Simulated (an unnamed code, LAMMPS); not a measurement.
## Liquid ethylene carbonate at 313 K (110 atoms): a reference run and its variants

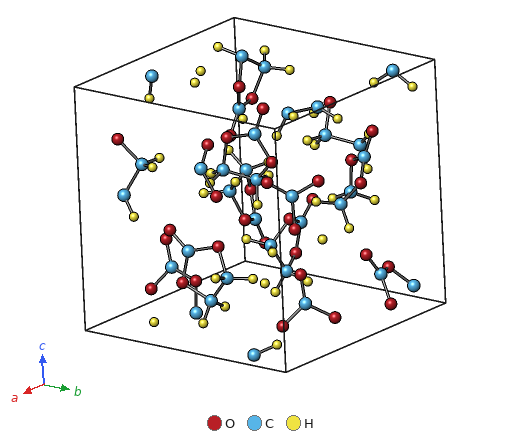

The cell (oxygen red, carbon blue, hydrogen yellow). Bonds to atoms that aren't drawn are left out. Some periodic images of atoms are drawn too.

Density of this cell: 1.32 g/cm³. The cell holds 110 atoms: 33 O, 33 C and 44 H. Its edges and angles: a = 10.678 Å, b = 10.678 Å, c = 10.678 Å, α = 90.0°, β = 90.0°, γ = 90.0°. 11 ethylene carbonate placed at random, at 1.32 g/cm³; overlaps pushed apart, then 10 ps at 413 K with MMFF94 bonds, angles, torsions, charges and radii (Halgren, J. Comput. Chem. 17, 490 (1996)) in harmonic and 12-6 forms. Snapshot after 20 ps at 313 K and fixed volume.

Geometry: as built.

Reference run: Kohn-Sham DFT, PBE+D4, PAW (set soft_2), plane waves (unnamed code), cutoff 420 eV, Γ point, fixed occupations.

```
r.m.s. force component                           : 1.049 eV/Å
pressure                                         : 3.586 GPa
gap (highest filled to lowest empty level) : 5.282 eV
SCF cycles                                       : 10
time                                             : 29 s on 4 threads of Arm Neoverse N1, shared host
```

Variants, in no order:
A. cutoff 500 eV
B. cutoff 250 eV
C. rPW86 exchange with PBE correlation+rVV10
D. k-mesh 2×2×2

**Question.** Rank the variants by how far their forces lie from the reference's, least first.

D, A, C, B.

```
                                     variant  Δ force, r.m.s. (meV/Å)  share of r.m.s. force (%)
                             D. k-mesh 2×2×2                     1.81                      0.172
                            A. cutoff 500 eV                     4.28                      0.407
C. rPW86 exchange with PBE correlation+rVV10                      159                       15.1
                            B. cutoff 250 eV                      334                       31.9
```

[Logs are printed without paths, hosts, clocks, repeated set-up lines and the standing remarks that a program may print on its own settings, such as how far it seeks lower states.]

[Hosts, paths, dates, database ids (printed as entryN), source tags and the programs' standing remarks are cut or masked in the printed files.]

[The MMFF94 radii named for the starting cell were scaled by 0.96; in molecules described by MMFF94, hydrogen bound to N, O or S took a small fixed 12-6 site in their place.]
